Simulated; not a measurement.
# Relaxation around a Na vacancy in Na₂CrO₄

A Na vacancy in Na₂CrO₄, a crystal with space group Cmcm: neutral, in a supercell of 55 atoms whose total spin moment was set to 1 μB. The atoms were relaxed with PBEsol.

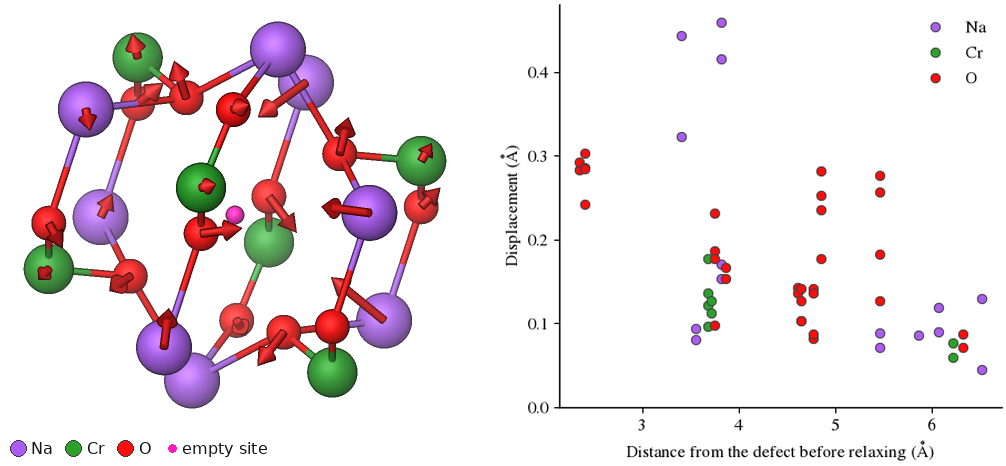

Left: the surroundings of the defect before relaxing, with arrows 3 times as long as the displacements. Right: how far each atom moves.

The nearest neighbours of the empty site are six O. Their distance from it grows from 2.39 to 2.52 Å on average. Most of their motion is sideways. The largest displacement is 0.46 Å; beyond 4.6 Å, half the shortest distance between a defect and its periodic image, no atom moves by more than 0.29 Å.

Cost of the run (relaxation of atoms, PBEsol, spin-polarised, Na15Cr8O32, 55 atoms, k-mesh 1×1×1, cutoff 420 eV): 9.8 min of wall time on 4 threads of Arm Neoverse V1, shared host.
